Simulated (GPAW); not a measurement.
# WS2 (Tungstenite): converging an optical spectrum

Aim: the k-mesh of the sum at mesh points that the static response and the spectrum of WS2 (Tungstenite) need.

Method: DFT, PBE, plane-wave PAW (GPAW data sets), scalar-relativistic, RPA, optical limit, in GPAW 26.7.0.

The database entry behind the starting cell differs from later determinations by our own check (an axis about 1.4 % long against later determinations), so it need not match the best structure at ambient conditions.

## Step 1: The structure

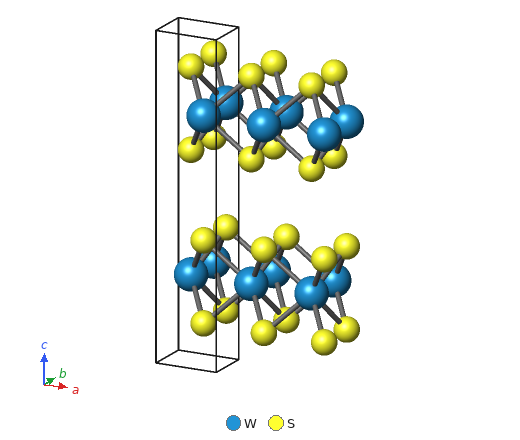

Start, viewed slightly off an axis; tungsten blue, sulfur yellow. 3×2×1 cells are drawn.

## Step 2: Ground state

The self-consistent density comes first; it also tells whether there is a gap, which decides the occupations and the need for a Drude term.

gs.py reads:

```python
from ase import Atoms
from ase.dft.bandgap import bandgap
from gpaw import GPAW, PW, FermiDirac

atoms = Atoms(['W', 'W', 'S', 'S', 'S', 'S'],
              cell=[[3.179999999980, 0.000000000000, 0.000000000000],
                    [-1.589999999990, 2.753960784017, 0.000000000000],
                    [0.000000000000, 0.000000000000, 12.500000000000]],
              scaled_positions=[[0.666666666667, 0.333333333333, 0.750000000000],
                                [0.333333333333, 0.666666666667, 0.250000000000],
                                [0.666666666667, 0.333333333333, 0.375000000000],
                                [0.333333333333, 0.666666666667, 0.875000000000],
                                [0.666666666667, 0.333333333333, 0.125000000000],
                                [0.333333333333, 0.666666666667, 0.625000000000]],
              pbc=[True, True, True])
atoms.calc = GPAW(mode=PW(550), xc='PBE', kpts={'size': (9, 9, 2), 'gamma': True},
                  occupations=FermiDirac(0.05), maxiter=150, txt='gs.txt')
print('energy (eV)', atoms.get_potential_energy())
print('Fermi level (eV)', atoms.calc.get_fermi_level())
print('valence electrons', atoms.calc.get_number_of_electrons())
print('gap (eV)', bandgap(atoms.calc, output=None)[0])
print('direct gap (eV)', bandgap(atoms.calc, direct=True, output=None)[0])
atoms.calc.write('gs.gpw')
```

Started as:

```bash
$ OMP_NUM_THREADS=1 python gs.py
```

Numbers of over 12 decimals in the logs are rounded to 6 here.

Output:

```text
__  _  _
 | _ |_)|_||  |
 |__||  | ||/\| - 26.7.0

Versions:
  Python: 3.12.14
  ASE:    3.29.0
  Numpy:  2.5.5
  Scipy:  1.18.1
  Libxc:  7.0.0

Input parameters:
  mode=PW(ecut=550.0),
  kpts=MonkhorstPack(size=(9, 9, 2), gamma=True),
  maxiter=150,
  occupations=Occupations(name='fermi-dirac', width=0.05, fixmagmom=False),
  xc=XC(name='PBE')

Diagonalizing LCAO Hamiltonian
Converting LCAO to pw mode

        S

[...]
|         33 |        10.941 |     0.000 |
|        ... |               |           |
|         35 |        13.282 |     0.000 |

Gap: 1.141 eV
Transition (v -> c):
  (s=0, k=0, n=25, [0.00, 0.00, 0.00]) -> (s=0, k=8, n=26, [0.33, -0.11, 0.00])
Direct/indirect transitions are different
Direct gap: 1.736 eV
Transition at: (s=0, k=12, n=25, [0.33, 0.33, 0.00])

--- standard output ---
energy (eV) -44.447845
Fermi level (eV) 8.945568
valence electrons 52.0
gap (eV) 1.141471
direct gap (eV) 1.736473
[key lines of the parts left out:]
Converged in 10 steps
Free energy:     -44.447845
dipole moment: (0.000004, 0.000006, 0.000029)  # |e|*Ang
```

The job ended after 48 s (1 thread of Arm Neoverse V2, shared host; peak memory 0.22 GiB).

There is a gap, 1.14 eV on this mesh (points off the mesh can give less), so no carriers' term is needed.

## Step 3: Bands for the response

At the fixed density, many empty bands are solved on the mesh of the response, since the spectrum sums over them.

nscf.py reads:

```python
from ase.dft.bandgap import bandgap
from gpaw import GPAW, FermiDirac

calc = GPAW('gs.gpw').fixed_density(kpts={'size': (12, 12, 3), 'gamma': True}, nbands=90, convergence={'bands': 84},
                                    occupations=FermiDirac(0.001), txt='nscf.txt')
print('gap (eV)', bandgap(calc, output=None)[0])
print('direct gap (eV)', bandgap(calc, direct=True, output=None)[0])
print('top band over the Fermi level (eV)', min(calc.get_eigenvalues(kpt=k)[83] for k in range(len(calc.get_ibz_k_points()))) - calc.get_fermi_level())
calc.write('full.gpw', mode='all')
```

Started as:

```bash
$ OMP_NUM_THREADS=1 python nscf.py
```

Output:

```text
Diagonalizing LCAO Hamiltonian
Converting LCAO to pw mode
convergence criteria:
- Maximum integral of absolute [eigenst]ate change: 4e-08 eV^2 / valence electron
maximum number of iterations: 150

SCF iterations
|iter     |      energy | eigst |  dens |
|iter:   1||             | +3.52 |       |
|iter:   2||             | +2.30 |       |
|iter:   3||             | +1.35 |       |
[...]
|iter:  18||             | -7.15 |       |
|iter:  19||             | -7.37 |       |
|iter:  20||             | -7.56c|       |
SCF steps: 20
  __  _  _
 | _ |_)|_||  |
 |__||  | ||/\| - 26.7.0

Versions:
  Python: 3.12.14
  ASE:    3.29.0
  Numpy:  2.5.5
  Scipy:  1.18.1
  Libxc:  7.0.0

Input parameters:
  mode=PW(ecut=550.0),
  convergence={'bands': 84},
  gpts=array([18, 18, 70]),
  kpts=MonkhorstPack(size=(12, 12, 3), gamma=True),
  maxiter=150,
  nbands=90,
  occupations=Occupations(name='fermi-dirac', width=0.001, fixmagmom=False),
  parallel={},
  xc=XC(name='PBE')

--- standard output ---
gap (eV) 1.045064
direct gap (eV) 1.736473
top band over the Fermi level (eV) 27.762864
```

It took 7.7 min on 1 thread; peak memory 0.46 GiB.

## Step 4: Dielectric function, RPA

Transitions between filled and empty bands, summed over the zone, give the optical response, so mesh, band count and broadening shape it.

The induced potential is part of this response.

df.py reads:

```python
from gpaw.response.df import DielectricFunction

df = DielectricFunction('full.gpw', frequencies={'type': 'nonlinear', 'domega0': 0.03, 'omega2': 8},
                        ecut=70,
                        eta=0.12,
                        nbands=84,
                        txt='df.txt')
for direction in ['x', 'z']:
    df.get_dielectric_function(xc='RPA', direction=direction, filename=f'df_{direction}.csv')
```

Started as:

```bash
$ OMP_NUM_THREADS=1 python df.py
```

Output:

```text
Using integrator: PointIntegrator
NonLinearFrequencyDescriptor(from 0.000 to 105.287 eV, 545 points)
Nonperiodic BCs:  [False False False]
Using integrator: PointIntegrator
NonLinearFrequencyDescriptor(from 0.000 to 105.287 eV, 545 points)
Nonperiodic BCs:  [False False False]

Calculating chi0 body with:
    Ground state adapter containing:
    Number of spins: 1
    Number of kpoints: 432
    Number of irreducible kpoints: 50
    Number of completely occupied states: 26
    Number of partially occupied states: 26

    Linear response parametrization:
    q_c: [0.0, 0.0, 0.0]
[...]
Calculating chi0 optical extensions with:
    Ground state adapter containing:
    Number of spins: 1
    Number of kpoints: 432
    Number of irreducible kpoints: 50
    Number of completely occupied states: 26
    Number of partially occupied states: 26

    Linear response parametrization:
    Number of frequency points: 545
    Planewave cutoff: 70.0
    Number of bands: 84
    Number of planewaves: 149
    Broadening (eta): 0.12
Integrating chi0 head and wings.

Symmetries of q_c:
    Direct symmetries (Uq -> q): 12
    Indirect symmetries (TUq -> q): 0
In total 12 allowed symmetries.

50 groups of equivalent kpoints. 88.425926% reduction.

Integral kind: spectral function wings
```

Wall time 76 s (1 thread); peak memory 0.83 GiB.

The Im ε has structure finer than the step of the table below, so its rows give means over 1 eV, whole bins alone (the curve runs from 0 to 14.0 eV). Peaks (eV: height): E ∥ x 3.3: 16.6, 4.7: 13.3; E ∥ z 3.3: 3.31, 10.0: 6.22, 11.6: 8.15.

Values under the direct gap are tails of Lorentzian lines. The Im ε by photon energy; means over each step:

```tsv
photon energy (eV)	E ∥ x	E ∥ z
1	0.351	0.0439
2	4.20	0.312
3	14.2	2.78
4	13.3	2.24
5	11.1	1.95
6	8.24	2.10
7	6.38	2.53
8	4.33	3.24
9	3.84	4.42
10	3.45	5.76
11	3.39	5.88
12	2.80	6.12
13	2.21	3.01
```

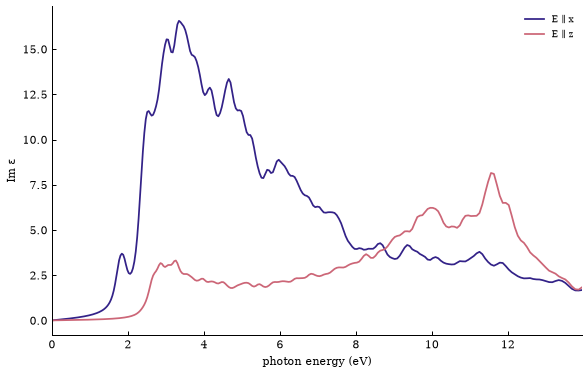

Im ε, plotted against photon energy.

## Step 5: K-mesh of the sum at mesh points

A plain sum over mesh points converges slowly, because sharp features of the joint density of states are sampled at few places.

df.py: that of step 4 with these lines changed.

```diff
@@ -7,3 +7,3 @@
                         txt='df.txt')
-for direction in ['x', 'z']:
+for direction in ['x']:
     df.get_dielectric_function(xc='RPA', direction=direction, filename=f'df_{direction}.csv')
```

Each run of this series follows a band step on its own mesh, and only the first axis is run.

```tsv
k-mesh of the sum at mesh points	electronic dielectric constant ε∞ along x	against the last (%)	curve against the last (%)	time	memory (GiB)
6×6×1	13	+6.18	21.5	80 s	0.81
6×6×2	12.95	+5.77	20.4	2.4 min	0.82
9×9×2	12.37	+1.09	10.8	4.3 min	0.82
12×12×3	12.26	+0.17	6.3	8.9 min	0.83
15×15×3	12.24	+0.00	0.0	13 min	0.84
```

The curve's departure is the area between Im ε of a run and of the last, over the area under the last, as far as both reach. Times are for 1 thread of Arm Neoverse V2, shared host, the bands' step included.

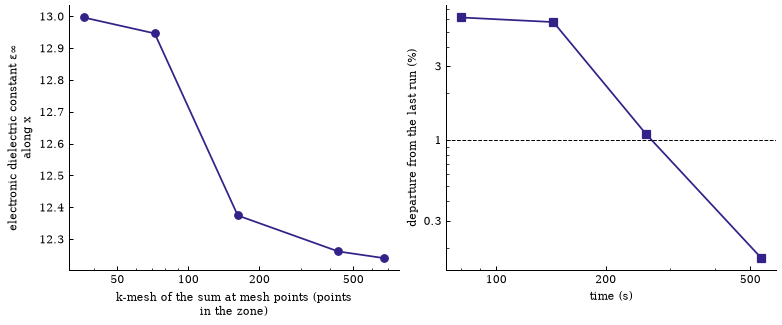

The result against the k-mesh of the sum at mesh points, and its departure from the last run against time; the dashed line marks 1 %.

The Im ε has structure finer than the step of the table below, so its rows give means over 1 eV, whole bins alone (the curve runs from 0 to 14.0 eV). Peaks (eV: height): 6×6×1 1.9: 10.6, 2.9: 13.4, 3.9: 20.3, 6.0: 12.0; 9×9×2 1.8: 5.84, 2.8: 18.2, 3.3: 17.7, 4.8: 13.7, 9.8: 4.83; 15×15×3 3.5: 16.3.

The runs together. Im ε against photon energy; means over each step:

```tsv
photon energy (eV)	6×6×1	9×9×2	15×15×3
1	0.651	0.411	0.332
2	6.52	3.77	4.23
3	11.8	14.9	14.1
4	15.0	13.3	13.3
5	9.64	11.0	11.0
6	9.59	7.99	8.24
7	5.80	6.62	6.41
8	4.11	4.32	4.38
9	4.16	3.54	3.70
10	3.19	3.76	3.59
11	3.76	3.37	3.37
12	2.42	2.74	2.76
13	2.30	2.25	2.23
```

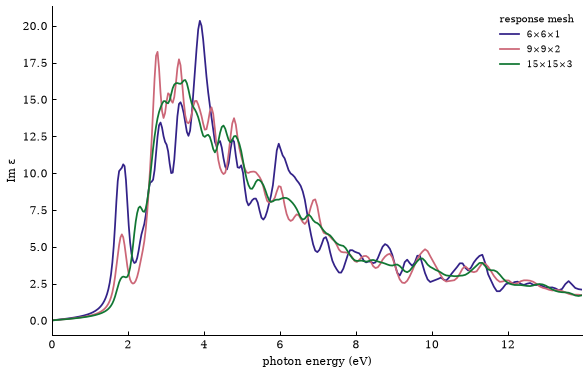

Im ε, plotted against photon energy.

From 12×12×3 on, the result stays within 1 % of the last run, at 70 % of its time. The curve still moves by 6 % between the last two runs.

## Step 6: What came out

```json
{
  "k-mesh of the sum at mesh points": "12×12×3 (12.26, 8.9 min)"
}
```

In words: Settings that hold the static response within 1 %: k-mesh of the sum at mesh points: 12×12×3. The cheapest run is off by 6.2 %. The other settings weren't varied here. Convergence concerns the numerics only. Excitons and phonon-assisted transitions are missing; PBE gaps are as a rule too small, which pulls the onset down and ε∞ up. Spin-orbit coupling is left out although heavy atoms are present. The sum runs over mesh points, so small or evenly spaced maxima can still be ripples of the mesh. In this version of GPAW the matrix elements of the optical limit are incomplete, which can lower ε − 1 by up to a tenth where first-row anions or d states rule, and shift it by more in d metals.

[Machine, clock and banner lines and Python warnings are left out of the logs.]

[Logs are printed without paths, hosts, clocks, repeated set-up lines and the standing remarks that a program may print on its own settings, such as how far it seeks lower states.]

[Hosts, paths, dates, database ids (printed as entryN), source tags and the programs' standing remarks are cut or masked in the printed files.]
